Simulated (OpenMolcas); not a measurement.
Run report: Fe³⁺, multiconfigurational calculation

Fe³⁺. Computed at this level: state-averaged SS-RASPT2, IPEA shift 0, imaginary shift 0.1 hartree, closed shells 3s correlated, active space 11 electrons in the shells 3p 3d; RAS1 3p with at most 2 holes, basis ANO-RCC-VTZP, DKH2 scalar Hamiltonian, spin-orbit coupling by RASSI with atomic mean-field integrals (OpenMolcas).

The input:
```
&GATEWAY
Coord
1

Fe 0.0 0.0 0.0
Basis=ANO-RCC-VTZP
Group=XYZ
NoMove
AngMom=0.0 0.0 0.0
AMFI
&SEWARD
&RASSCF
FileOrb=start.orb
Symmetry=1
Spin=6
nActEl=5 0 0
Inactive=3 6
Ras2=5 0
CIRoot=1 1 1
SDav=1
CIMx=300
Iter=120 100
PrWF=0.3
OrbListing=Nothing
MaxOrb=0
Atom
>>> COPY $Project.JobIph JOBPRE
&RASSCF
FileOrb=start.orb
Symmetry=1
Spin=6
nActEl=11 2 0
Inactive=3 3
Ras1=0 3
Ras2=5 0
CIRoot=1 1 1
SDav=31
CIMx=300
Iter=120 100
PrWF=0.3
OrbListing=Nothing
MaxOrb=0
Thrs=2.0e-7 1.0e-1 5.0e-4
Atom
>>> COPY $Project.JobIph JOB001
&RASSCF
FileOrb=start.orb
Symmetry=1
Spin=4
nActEl=11 2 0
Inactive=3 3
Ras1=0 3
Ras2=5 0
CIRoot=24 24 1
SDav=234
CIMx=300
Iter=120 100
PrWF=0.3
OrbListing=Nothing
MaxOrb=0
Thrs=2.0e-7 1.0e-1 5.0e-4
Atom
>>> COPY $Project.JobIph JOB002
&RASSCF
FileOrb=start.orb
Symmetry=1
Spin=2
nActEl=11 2 0
Inactive=3 3
Ras1=0 3
Ras2=5 0
CIRoot=58 58 1
SDav=465
CIMx=300
Iter=120 100
PrWF=0.3
OrbListing=Nothing
MaxOrb=0
Thrs=2.0e-7 1.0e-1 5.0e-4
Atom
>>> COPY $Project.JobIph JOB003
&RASSI
NrOfJobIphs=3 1 24 58
1
1 2 3 4 5 6 7 8 9 10 11 12 13 14 15 16 17 18 19 20 21 22 23 24
1 2 3 4 5 6 7 8 9 10 11 12 13 14 15 16 17 18 19 20 21 22 23 24 25 26 27
28 29 30 31 32 33 34 35 36 37 38 39 40 41 42 43 44 45 46 47 48 49 50 51
52 53 54 55 56 57 58
IphNames
JOB001
JOB002
JOB003
EJob
SpinOrbit
DIPRint=1.0
SOCoupling=1000.0
Subsets=2
MEES
Property=10
'ANGMOM' 1 'ANGMOM' 2 'ANGMOM' 3 'MLTPL  1' 1 'MLTPL  1' 2 'MLTPL  1' 3
'AMFI' 1 'AMFI' 2 'AMFI' 3 'MLTPL  2' 6
SOProperty=3
'ANGMOM' 1 'ANGMOM' 2 'ANGMOM' 3
>>> COPY JOB001 $Project.JobIph
&CASPT2
Multistate=1 1
Frozen=2 3
IPEA=0.0
Imaginary=0.1
MaxIter=60
WThr=0.0 0.3 0.05
PrWF=0.5
NoMix
>>> COPY JOB002 $Project.JobIph
&CASPT2
Multistate=24 1 2 3 4 5 6 7 8 9 10 11 12 13 14 15 16 17 18 19 20 21 22
23 24
Frozen=2 3
IPEA=0.0
Imaginary=0.1
MaxIter=60
WThr=0.0 0.3 0.05
PrWF=0.5
NoMix
>>> COPY JOB003 $Project.JobIph
&CASPT2
Multistate=58 1 2 3 4 5 6 7 8 9 10 11 12 13 14 15 16 17 18 19 20 21 22
23 24 25 26 27 28 29 30 31 32 33 34 35 36 37 38 39 40 41 42 43 44 45 46
47 48 49 50 51 52 53 54 55 56 57 58
Frozen=2 3
IPEA=0.0
Imaginary=0.1
MaxIter=60
WThr=0.0 0.3 0.05
PrWF=0.5
NoMix
```

The file start.orb holds starting orbitals from an earlier step. A driver script formed the levels outside the program, from RASSI's spin-orbit matrix and the CASPT2 energies (for multi-state variants, the effective Hamiltonian), averaged over the components of each term or state. The log and the time are those of the CASPT2 step.

Hardware: 1 CPU thread, shared host.

Launched with:
```bash
OMP_NUM_THREADS=1 MOLCAS_MEM=1689 MOLCAS_PROJECT=a pymolcas a.inp > a.log  # once for each step of the input, in one work folder
```

Log (extracts):
```
--- CASPT2 ---
Orbital specifications:
      -----------------------

      Symmetry species                           1   2
                                                ag  au
      Frozen orbitals                            2   3
      Inactive orbitals                          1   0
      Active orbitals                            5   3
      Secondary orbitals                        22  23
      Deleted orbitals                           0   0
      Number of basis functions                 30  29
Type of calculation                        SS-CASPT2
      Fock operator                              state-specific
      IPEA shift                                 0.00
      Real shift                                 0.00
      Imaginary shift                            0.10
      The input orbitals will be transformed to quasi-canonical
Reference energy:       -1269.5112219334
      E2 (Non-variational):      -0.3526690100
      Shift correction:          -0.0000630341
      E2 (Variational):          -0.3527320442
      Total energy:           -1269.8639539776
      Residual norm:              0.0000004629
      Reference weight:           0.96014
      Contributions to the CASPT2 correlation energy
      Active & Virtual Only:         -0.3061261435
      One Inactive Excited:          -0.0435369877
      Two Inactive Excited:          -0.0030058789
::    CASPT2 Root  1     Total energy:  -1269.86395398
--- CASPT2 ---
Orbital specifications:
      -----------------------

      Symmetry species                           1   2
                                                ag  au
      Frozen orbitals                            2   3
      Inactive orbitals                          1   0
      Active orbitals                            5   3
      Secondary orbitals                        22  23
      Deleted orbitals                           0   0
      Number of basis functions                 30  29
Type of calculation                        MS-CASPT2
      Fock operator                              state-specific
      IPEA shift                                 0.00
      Real shift                                 0.00
      Imaginary shift                            0.10
      The input orbitals will be transformed to quasi-canonical
Reference energy:       -1269.3381740645
      E2 (Non-variational):      -0.3757987280
      Shift correction:          -0.0000750903
      E2 (Variational):          -0.3758738183
      Total energy:           -1269.7140478828
      Residual norm:              0.0000001592
      Reference weight:           0.95620
      Contributions to the CASPT2 correlation energy
      Active & Virtual Only:         -0.3275440563
      One Inactive Excited:          -0.0452183555
      Two Inactive Excited:          -0.0030363161
Reference energy:       -1269.3381740645
      E2 (Non-variational):      -0.3758081555
      Shift correction:          -0.0000751056
      E2 (Variational):          -0.3758832611
      Total energy:           -1269.7140573256
      Residual norm:              0.0000001526
      Reference weight:           0.95620
      Contributions to the CASPT2 correlation energy
      Active & Virtual Only:         -0.3275537340
      One Inactive Excited:          -0.0452181052
      Two Inactive Excited:          -0.0030363163
::    CASPT2 Root  1     Total energy:  -1269.71404788
::    CASPT2 Root  2     Total energy:  -1269.71405733
::    CASPT2 Root  3     Total energy:  -1269.71404466
::    CASPT2 Root  4     Total energy:  -1269.71404607
::    CASPT2 Root  5     Total energy:  -1269.71405475
::    CASPT2 Root  6     Total energy:  -1269.71404486
::    CASPT2 Root  7     Total energy:  -1269.71404482
::    CASPT2 Root  8     Total energy:  -1269.71405030
::    CASPT2 Root  9     Total energy:  -1269.71404859
::    CASPT2 Root 10     Total energy:  -1269.69729878
::    CASPT2 Root 11     Total energy:  -1269.69729878
::    CASPT2 Root 12     Total energy:  -1269.69729878
::    CASPT2 Root 13     Total energy:  -1269.68258038
::    CASPT2 Root 14     Total energy:  -1269.68257980
::    CASPT2 Root 15     Total energy:  -1269.68257854
::    CASPT2 Root 16     Total energy:  -1269.68258150
::    CASPT2 Root 17     Total energy:  -1269.68258621
::    CASPT2 Root 18     Total energy:  -1269.61773804
::    CASPT2 Root 19     Total energy:  -1269.61777207
::    CASPT2 Root 20     Total energy:  -1269.61774574
::    CASPT2 Root 21     Total energy:  -1269.61779209
::    CASPT2 Root 22     Total energy:  -1269.61776803
::    CASPT2 Root 23     Total energy:  -1269.61775448
::    CASPT2 Root 24     Total energy:  -1269.61777342
::    MS-CASPT2 Root  1     Total energy:  -1269.71424043
::    MS-CASPT2 Root  2     Total energy:  -1269.71421063
::    MS-CASPT2 Root  3     Total energy:  -1269.71413455
::    MS-CASPT2 Root  4     Total energy:  -1269.71408529
::    MS-CASPT2 Root  5     Total energy:  -1269.71404383
::    MS-CASPT2 Root  6     Total energy:  -1269.71402317
--- CASPT2 ---
Orbital specifications:
      -----------------------

      Symmetry species                           1   2
                                                ag  au
      Frozen orbitals                            2   3
      Inactive orbitals                          1   0
      Active orbitals                            5   3
      Secondary orbitals                        22  23
      Deleted orbitals                           0   0
      Number of basis functions                 30  29
Type of calculation                        MS-CASPT2
      Fock operator                              state-specific
      IPEA shift                                 0.00
      Real shift                                 0.00
      Imaginary shift                            0.10
      The input orbitals will be transformed to quasi-canonical
Reference energy:       -1269.2577542749
      E2 (Non-variational):      -0.3882053100
      Shift correction:          -0.0000747336
      E2 (Variational):          -0.3882800436
      Total energy:           -1269.6460343185
      Residual norm:              0.0000000896
      Reference weight:           0.95489
      Contributions to the CASPT2 correlation energy
      Active & Virtual Only:         -0.3408520962
      One Inactive Excited:          -0.0443050802
      Two Inactive Excited:          -0.0030481337
Reference energy:       -1269.2577542749
      E2 (Non-variational):      -0.3882009633
      Shift correction:          -0.0000747364
      E2 (Variational):          -0.3882756996
      Total energy:           -1269.6460299746
      Residual norm:              0.0000000890
      Reference weight:           0.95489
      Contributions to the CASPT2 correlation energy
      Active & Virtual Only:         -0.3408477983
      One Inactive Excited:          -0.0443050313
      Two Inactive Excited:          -0.0030481337
::    CASPT2 Root  1     Total energy:  -1269.64603432
::    CASPT2 Root  2     Total energy:  -1269.64602997
::    CASPT2 Root  3     Total energy:  -1269.64603376
::    CASPT2 Root  4     Total energy:  -1269.64603211
::    CASPT2 Root  5     Total energy:  -1269.64603389
::    CASPT2 Root  6     Total energy:  -1269.64603153
::    CASPT2 Root  7     Total energy:  -1269.64603685
::    CASPT2 Root  8     Total energy:  -1269.64603775
::    CASPT2 Root  9     Total energy:  -1269.64603613
::    CASPT2 Root 10     Total energy:  -1269.64603627
::    CASPT2 Root 11     Total energy:  -1269.64603580
::    CASPT2 Root 12     Total energy:  -1269.64603465
::    CASPT2 Root 13     Total energy:  -1269.64603438
::    CASPT2 Root 14     Total energy:  -1269.62790484
::    CASPT2 Root 15     Total energy:  -1269.62790710
::    CASPT2 Root 16     Total energy:  -1269.62790779
::    CASPT2 Root 17     Total energy:  -1269.62790233
::    CASPT2 Root 18     Total energy:  -1269.62790277
::    CASPT2 Root 19     Total energy:  -1269.62245615
::    CASPT2 Root 20     Total energy:  -1269.62245031
::    CASPT2 Root 21     Total energy:  -1269.62245251
::    CASPT2 Root 22     Total energy:  -1269.62245206
::    CASPT2 Root 23     Total energy:  -1269.62245345
::    CASPT2 Root 24     Total energy:  -1269.62244999
::    CASPT2 Root 25     Total energy:  -1269.62246597
::    CASPT2 Root 26     Total energy:  -1269.60185496
::    CASPT2 Root 27     Total energy:  -1269.60185430
::    CASPT2 Root 28     Total energy:  -1269.60185533
::    CASPT2 Root 29     Total energy:  -1269.60185937
::    CASPT2 Root 30     Total energy:  -1269.60185302
```

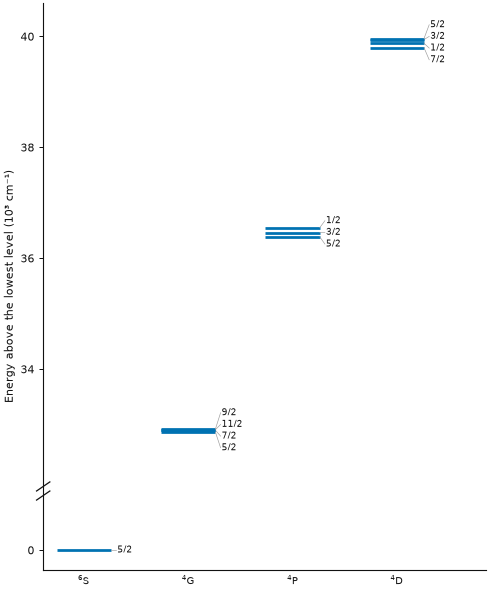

*Level diagram of Fe³⁺.*

The lowest level is 3d⁵ ⁶S₅/₂. The first excited level, 3d⁵ ⁴G₅/₂, lies at 32,900 cm⁻¹. All levels drawn have even parity, so no electric dipole line joins them. The leading LS term holds 98 % of a level on average. The ground level has g = 2.002. Spin-orbit coupling puts the ground level 33.5 cm⁻¹ below the lowest spin-free term.

| Configuration | Level | E (cm⁻¹) | Landé g |
| --- | --- | --- | --- |
| 3d⁵ | ⁶S₅/₂ | 0 | 2.002 |
| 3d⁵ | ⁴G₅/₂ | 32,860 | 0.572 |
| 3d⁵ | ⁴G₇/₂ | 32,900 | 0.984 |
| 3d⁵ | ⁴G₁₁/₂ | 32,900 | 1.273 |
| 3d⁵ | ⁴G₉/₂ | 32,920 | 1.172 |
| 3d⁵ | ⁴P₅/₂ | 36,390 | 1.588 |
| 3d⁵ | ⁴P₃/₂ | 36,460 | 1.714 |
| 3d⁵ | ⁴P₁/₂ | 36,550 | 2.636 |
| 3d⁵ | ⁴D₇/₂ | 39,800 | 1.429 |
| 3d⁵ | ⁴D₁/₂ | 39,870 | 0.032 |
| 3d⁵ | ⁴D₃/₂ | 39,940 | 1.220 |
| 3d⁵ | ⁴D₅/₂ | 39,960 | 1.382 |

Results in brief:

```tsv
quantity	value
outcome	converged
lowest level	3d⁵ ⁶S₅/₂
first excited level	3d⁵ ⁴G₅/₂, 32,864 cm⁻¹
energy of the lowest spin-free term	−1269.86395 hartree
energy of the lowest spin-orbit level	−1269.86411 hartree
CASPT2 correlation energy	−0.3527 hartree
largest spread among components of a term	11.9 cm⁻¹
lowest reference weight	0.954
wall time	64 s
```

Notes:

The run is of multi-state type; this report uses its single-state energies. Caveats: extra active shells serve correlation only, their own levels not computed; only configurations of the active space are included.
